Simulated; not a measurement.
**NbMoW: geometry relaxation (part 1 of 2)**

NbMoW (Fmm2, 3 atoms in the cell), computed with DFT, LDA, PAW with the program's default frozen-core files, scalar-relativistic, no spin polarisation.

The structure derives from a Materials Project entry. It belongs to a series of runs on one base structure; here: shape and atoms relaxed at 1 of the volume. Figures and captions count atoms from 1; the log counts them from 0 in places.

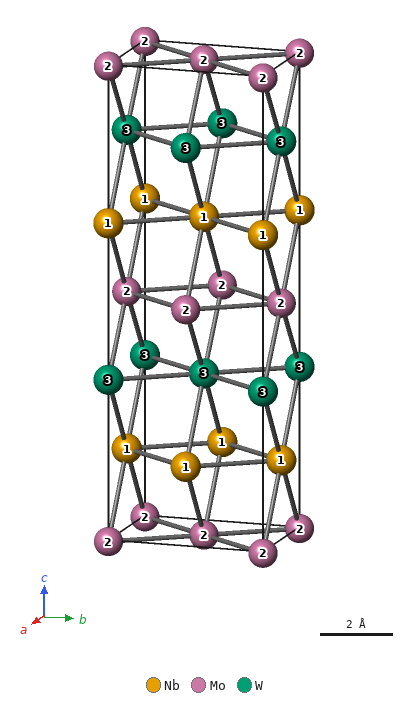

Figure 1. The structure as given in the input (ball-and-stick view of the cell 4 times as large as that of the calculation, set on its symmetry axes, seen slightly off an axis; atoms are numbered from 1 in the order of the input). Near neighbours in the crystal (not all of them lie inside the picture): Nb has 2 Mo at 2.81 Å, 4 Nb at 2.78 Å and 2 W at 2.82 Å; Mo has 4 Mo at 2.78 Å, 2 Nb at 2.81 Å and 2 W at 2.70 Å; W has 2 Mo at 2.70 Å, 2 Nb at 2.82 Å and 4 W at 2.78 Å.

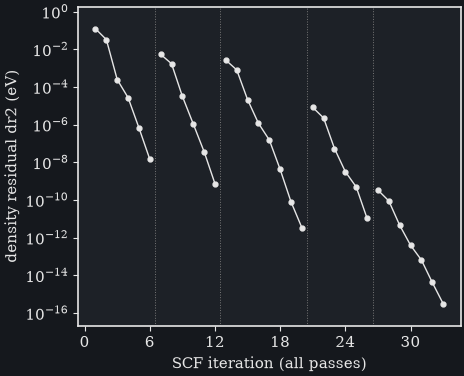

Figure 2. Convergence of the self-consistent field: density residual dr2 against the SCF iteration. The dotted lines part the SCF passes of the relaxation: geometry steps, rejected trials and re-solves on a re-selected basis. The 5 passes take 6 to 8 iterations each, 33 in all.

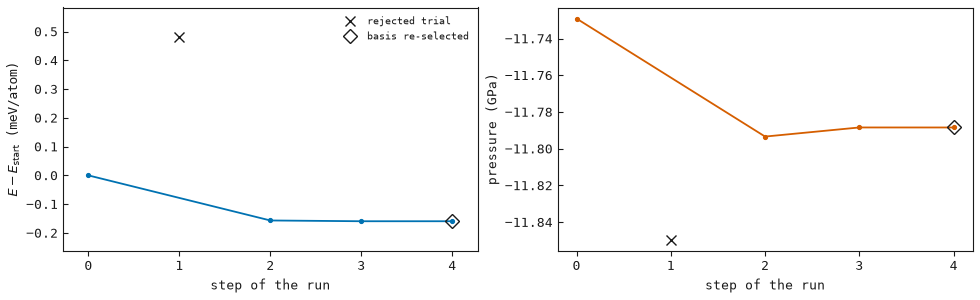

Figure 3. Progress of the relaxation, step by step (the first geometry is step 0 here and step 1 in the log). The largest move relative to the cell is that of W3, 0.005 Å. By element the largest moves are W 0.005 Å, Mo 0.003 Å, Nb 0.002 Å. Among the contacts that change: Nb1–W3 2.823 → 2.815 Å. The space group stays Fmm2 (No. 42). Over 3 geometry steps the energy falls by 0.2 meV per atom. Largest force component: 0.085 eV/Å at the start, 0.0044 eV/Å at the end. Pressure: −11.73 GPa at the start and −11.79 GPa at the end. The line search rejected the trial step at point 1 (counted from 0) and went back. A last SCF at the same geometry on a re-selected plane-wave basis shifts the energy by next to nothing (0.0 meV per atom). (Atoms are counted from 1 in the order of the input.)

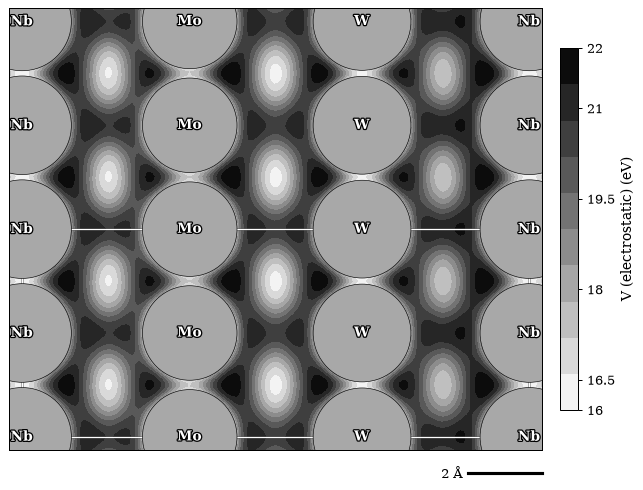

Figure 4. Electrostatic potential energy of an electron on the (110) plane of the conventional cell. Grey discs, where drawn, cover atomic cores. The section cuts through Nb, Mo and W sites. Outside the cores the potential energy rises away from the atoms and is highest about 1.8 Å from the nearest atoms; outside the discs it spans about 6 eV, and its zero is arbitrary. The fields are those of the smooth PAW valence density.

The input that produced these results follows, with the program's output.

## The input
```yaml
crystal:
  lattice:
    - [0.0, 2.27316204, 6.80817098]
    - [1.60428321, 0.0, 6.80817098]
    - [1.60428321, 2.27316204, 0.0]
  atoms:
    - { symbol: Nb, position: [0.33367754, 0.33367754, 0.66632246] }
    - { symbol: Mo, position: [0.00325105, 0.00325105, 0.99674895] }
    - { symbol: W, position: [0.66307042, 0.66307042, 0.33692958] }
kpoints:
  mp_grid: { grid: [14, 14, 14] }
scf:
  occupations: { method: fermi_dirac, width: 0.05 }
hamiltonian:
  xc: lda
  pseudopotentials: { kind: paw }
output:
  forces: true
  stress: true
  write_density: true
  write_potential: true
  elf: true
  volumetric_format: npy
relax:
  f_tol: 0.01
  max_steps: 30
  cell: { stress_tol: 0.05, fix: [volume] }
```

Launch command:
```bash
dft run input.yaml --threads 1 --pin off --max-ram 3072MiB --backend cpu --events-out ev --progress --plain --runs-dir out
```

## Log
```
basis.fft_grid_basis auto: the FFT boxes are laid along the combinations [[1, -1, 0], [0, 1, 0], [0, 0, 1]] of the cell's own vectors, 2.782, 6.995 and 2.782 Å long. The dense box has 20×48×20 points. Along the cell's own vectors, as sized, it would have 48×48×20, 2.40 times as many. basis.fft_grid_basis: typed keeps the cell's own vectors: state it where this run's energies or levels are differenced outside the engine with another run's, or held beside a run that keeps those vectors. Those combinations have planes normal to reciprocal vector 3, as the cell's own vectors have. Each planar average written beside output.write_density, output.write_potential has a row for each plane of the box: 20. The volumetric files lie along those combinations, not along the cell's own vectors: a cube or XSF file states them, and fields.json those of NumPy files.
Engine: dft, x86_64-unknown-linux-gnu
Pseudopotentials: kind: paw
Pseudopotential: Nb, paw, valence charge 13, recommended cutoff 420 eV (normal), Nb.paw
Pseudopotential: Mo, paw, valence charge 14, recommended cutoff 420 eV (normal), Mo.paw
Pseudopotential: W, paw, valence charge 14, recommended cutoff 420 eV (normal), W.paw
Functional definition: SPW92
  exchange = slater_x
  correlation = pw_c
Crystal: 3 atoms, lattice volume = 49.656 Å³
Basis set: ecut = 420 eV, 965 PW (Γ), FFT grids on a1−a2, a2, a3
Bands: 25, of which v1, the nominal top of the filled ones, is band 21 counted from 1 (20 counted from 0)
Symmetry: 4 space group operations
Space group: Fmm2 (ITA 42), of the structure as read, at distance tolerance 3.7e-5 Å
k-points: 428 of 2744 (time reversal used)
Non-local potential: Nb, projectors of the file, l = 0: 3, l = 1: 2, l = 2: 2, l = 3: 1
Non-local potential: Mo, projectors of the file, l = 0: 3, l = 1: 2, l = 2: 2, l = 3: 1
Non-local potential: W, projectors of the file, l = 0: 3, l = 1: 2, l = 2: 2, l = 3: 1
PAW form: soft (Blöchl's): semilocal exchange-correlation on the pseudo side does not see the compensation charge
PAW frozen core: Nb, regenerated for the run's functional, and the local potential with it (the file was generated under x = pbe(κ = 0.804, μ = 0.2195149727645171), c = pbe(β = 0.06672455060314922))
PAW frozen core: Mo, regenerated for the run's functional, and the local potential with it (the file was generated under x = pbe(κ = 0.804, μ = 0.2195149727645171), c = pbe(β = 0.06672455060314922))
PAW frozen core: W, regenerated for the run's functional, and the local potential with it (the file was generated under x = pbe(κ = 0.804, μ = 0.2195149727645171), c = pbe(β = 0.06672455060314922))
PAW one-centre angular grid: Nb, 590 points (default); XC on 64 Gauss nodes
PAW one-centre angular grid: Mo, 590 points (default); XC on 64 Gauss nodes
PAW one-centre angular grid: W, 590 points (default); XC on 64 Gauss nodes
Initial density: superposition of atomic densities (neutral atoms: chi_scale 0, normalization atom), corrected by the library's trained network
Initial wavefunctions: pseudopotential atomic-orbital guess
Functional: x = slater, c = lda
SCF iter   1: F=—  HF=-19415.433333 eV  |F-HF|=—  |Δ(HF+E_count)|=         —  Δρ=9.30e-3  dr2=1.23e-1  ethr=1.77e-3  ⟨swp⟩=5.1  Hψ=44762  notcnv=0
preconditioner: auto → Kerker (q_TF=auto, 2.643 Å⁻¹)  [metal: Δε(μ)=0.004 eV  Ē_g=4.464 eV  σ=0.050 eV  W_gap=0.02  n_scr=12 (ndim 8)  ℏωp=21.7 eV  f_vac=0.000  D(μ)=1.32/eV (n_scr^D=4)]
SCF iter   2: F=—  HF=-19415.425595 eV  |F-HF|=—  |Δ(HF+E_count)|=   7.74e-3  Δρ=4.82e-3  dr2=3.29e-2  ethr=2.99e-4  ⟨swp⟩=1.0  Hψ=14125  notcnv=0
SCF iter   3: F=—  HF=-19415.422807 eV  |F-HF|=—  |Δ(HF+E_count)|=   2.79e-3  Δρ=4.99e-4  dr2=2.47e-4  ethr=8.02e-5  ⟨swp⟩=1.5  Hψ=11096  notcnv=0
SCF iter   4: F=—  HF=-19415.422735 eV  |F-HF|=—  |Δ(HF+E_count)|=   7.20e-5  Δρ=1.07e-4  dr2=2.71e-5  ethr=6.03e-7  ⟨swp⟩=2.1  Hψ=14139  notcnv=0
SCF iter   5: F=—  HF=-19415.422732 eV  |F-HF|=—  |Δ(HF+E_count)|=   2.21e-6  Δρ=3.02e-5  dr2=6.76e-7  ethr=6.62e-8  ⟨swp⟩=2.1  Hψ=13017  notcnv=0  defer=13
SCF iter   6: F=-19415.422732 eV  HF=-19415.422732 eV  |F-HF|=7.83e-9  |Δ(HF+E_count)|=   1.44e-7  Δρ=5.43e-6  dr2=1.45e-8  ethr=2.44e-10  ⟨swp⟩=8.2  Hψ=63846  notcnv=0
SCF 1 converged in 6 iterations: F = -19415.422732 eV  dr2 = 1.45e-8
  greatest PAW one-centre occupation: 1.000 electrons in one spin orbital (limit 2), on the W atom at site 2 (counted from 0), in its partial waves of l = 0
relax step   1: F+E_penalty+E_count = -19415.42273220 eV  Δ(F+E_penalty+E_count) = +0.000e0 eV  max|allowed force component| = 8.545e-2 eV/Å  Δτ_max = 0.0000 Å  P = -11.729 GPa  Ω = 49.656 Å³  fix = [volume]  reactions: volume -11.729 GPa  (6 SCF iters, dr2 threshold 1.00e-7 eV, accepted)
Basis set: ecut = 420 eV, 969 PW (Γ), FFT grids on a1−a2, a2, a3
Initial density: handed on by an earlier stage of this run
Initial wavefunctions: those handed on with the density
iter 1 solved again at ethr=1.32e-5 eV; its pass at ethr=3.10e-3 eV (dr2=5.41e-3 eV) is discarded
SCF iter   1: F=—  HF=-19415.421844 eV  |F-HF|=—  |Δ(HF+E_count)|=         —  Δρ=1.99e-3  dr2=5.41e-3  ethr=1.32e-5  ⟨swp⟩=1.0  Hψ=57093  notcnv=0
preconditioner: auto → Kerker (q_TF=auto, 2.643 Å⁻¹)  [metal: Δε(μ)=0.003 eV  Ē_g=4.458 eV  σ=0.050 eV  W_gap=0.02  n_scr=12 (ndim 8)  ℏωp=21.7 eV  f_vac=0.000  D(μ)=1.33/eV (n_scr^D=4)]
SCF iter   2: F=—  HF=-19415.421487 eV  |F-HF|=—  |Δ(HF+E_count)|=   3.57e-4  Δρ=1.09e-3  dr2=1.72e-3  ethr=1.32e-5  ⟨swp⟩=1.0  Hψ=10716  notcnv=0
SCF iter   3: F=—  HF=-19415.421296 eV  |F-HF|=—  |Δ(HF+E_count)|=   1.91e-4  Δρ=1.28e-4  dr2=3.18e-5  ethr=4.20e-6  ⟨swp⟩=1.4  Hψ=10951  notcnv=0
SCF iter   4: F=—  HF=-19415.421289 eV  |F-HF|=—  |Δ(HF+E_count)|=   7.35e-6  Δρ=3.51e-5  dr2=1.09e-6  ethr=7.76e-8  ⟨swp⟩=2.0  Hψ=12745  notcnv=0
iter 5 did not close the SCF: its close was put off for the readings that it lacked (scf_convergence_deferred on its scf_iter line)
SCF iter   5: F=-19415.421289 eV  HF=-19415.421289 eV  |F-HF|=2.58e-8  |Δ(HF+E_count)|=   2.25e-7  Δρ=6.99e-6  dr2=3.65e-8  ethr=2.67e-9  ⟨swp⟩=2.0  Hψ=14347  notcnv=0
SCF iter   6: F=-19415.421289 eV  HF=-19415.421289 eV  |F-HF|=4.07e-10  |Δ(HF+E_count)|=   5.26e-9  Δρ=1.20e-6  dr2=7.28e-10  ethr=8.90e-11  ⟨swp⟩=5.2  Hψ=60637  notcnv=0
SCF 2 converged in 6 iterations: F = -19415.421289 eV  dr2 = 7.28e-10
relax step   2: F+E_penalty+E_count = -19415.42128888 eV  Δ(F+E_penalty+E_count) = +1.443e-3 eV  max|allowed force component| = 1.635e-1 eV/Å  Δτ_max = 0.0126 Å  P = -11.850 GPa  Ω = 49.656 Å³  fix = [volume]  (6 SCF iters, dr2 threshold 3.00e-7 eV, rejected (line search))
iter 1 solved again at ethr=6.59e-6 eV; its pass at ethr=3.10e-3 eV (dr2=2.70e-3 eV) is discarded
SCF iter   1: F=—  HF=-19415.423460 eV  |F-HF|=—  |Δ(HF+E_count)|=         —  Δρ=1.33e-3  dr2=2.66e-3  ethr=6.59e-6  ⟨swp⟩=2.0  Hψ=57042  notcnv=0
preconditioner: auto → Kerker (q_TF=auto, 2.643 Å⁻¹)  [metal: Δε(μ)=0.003 eV  Ē_g=4.457 eV  σ=0.050 eV  W_gap=0.02  n_scr=12 (ndim 8)  ℏωp=21.7 eV  f_vac=0.000  D(μ)=1.31/eV (n_scr^D=4)]
SCF iter   2: F=—  HF=-19415.423295 eV  |F-HF|=—  |Δ(HF+E_count)|=   1.65e-4  Δρ=7.13e-4  dr2=8.09e-4  ethr=6.48e-6  ⟨swp⟩=1.0  Hψ=10720  notcnv=0
SCF iter   3: F=—  HF=-19415.423207 eV  |F-HF|=—  |Δ(HF+E_count)|=   8.79e-5  Δρ=9.28e-5  dr2=2.13e-5  ethr=1.97e-6  ⟨swp⟩=1.2  Hψ=10805  notcnv=0
SCF iter   4: F=—  HF=-19415.423201 eV  |F-HF|=—  |Δ(HF+E_count)|=   5.60e-6  Δρ=2.92e-5  dr2=1.18e-6  ethr=5.20e-8  ⟨swp⟩=1.3  Hψ=10845  notcnv=0
SCF iter   5: F=—  HF=-19415.423203 eV  |F-HF|=—  |Δ(HF+E_count)|=   1.07e-6  Δρ=1.02e-5  dr2=1.54e-7  ethr=2.89e-9  ⟨swp⟩=2.0  Hψ=14353  notcnv=0
SCF iter   6: F=—  HF=-19415.423202 eV  |F-HF|=—  |Δ(HF+E_count)|=   2.07e-8  Δρ=2.08e-6  dr2=4.18e-9  ethr=3.75e-10  ⟨swp⟩=2.5  Hψ=16088  notcnv=0
SCF iter   7: F=—  HF=-19415.423202 eV  |F-HF|=—  |Δ(HF+E_count)|=  7.68e-10  Δρ=3.46e-7  dr2=7.93e-11  ethr=1.02e-11  ⟨swp⟩=2.0  Hψ=14311  notcnv=0
SCF iter   8: F=-19415.423202 eV  HF=-19415.423202 eV  |F-HF|=3.64e-12  |Δ(HF+E_count)|=  1.82e-11  Δρ=6.43e-8  dr2=3.35e-12  ethr=1.00e-12  ⟨swp⟩=5.4  Hψ=43357  notcnv=0
SCF 3 converged in 8 iterations: F = -19415.423202 eV  dr2 = 3.35e-12
relax step   3: F+E_penalty+E_count = -19415.42320249 eV  Δ(F+E_penalty+E_count) = -4.703e-4 eV  max|allowed force component| = 9.483e-3 eV/Å  Δτ_max = 0.0047 Å  P = -11.793 GPa  Ω = 49.656 Å³  energy of the carried Pulay correction = -3.323e-18 eV  fix = [volume]  reactions: volume -11.793 GPa  (8 SCF iters, accepted)
iter 1 solved again at ethr=1.96e-8 eV; its pass at ethr=3.10e-3 eV (dr2=8.04e-6 eV) is discarded
```

Run time: the run behind this (3 atoms in its input) took 4.2 min (wall time) on one thread of AMD EPYC 7R43 (Zen 3), with a peak memory of 0.83 GiB. The host was shared, so the time is rough. The program was a development build.
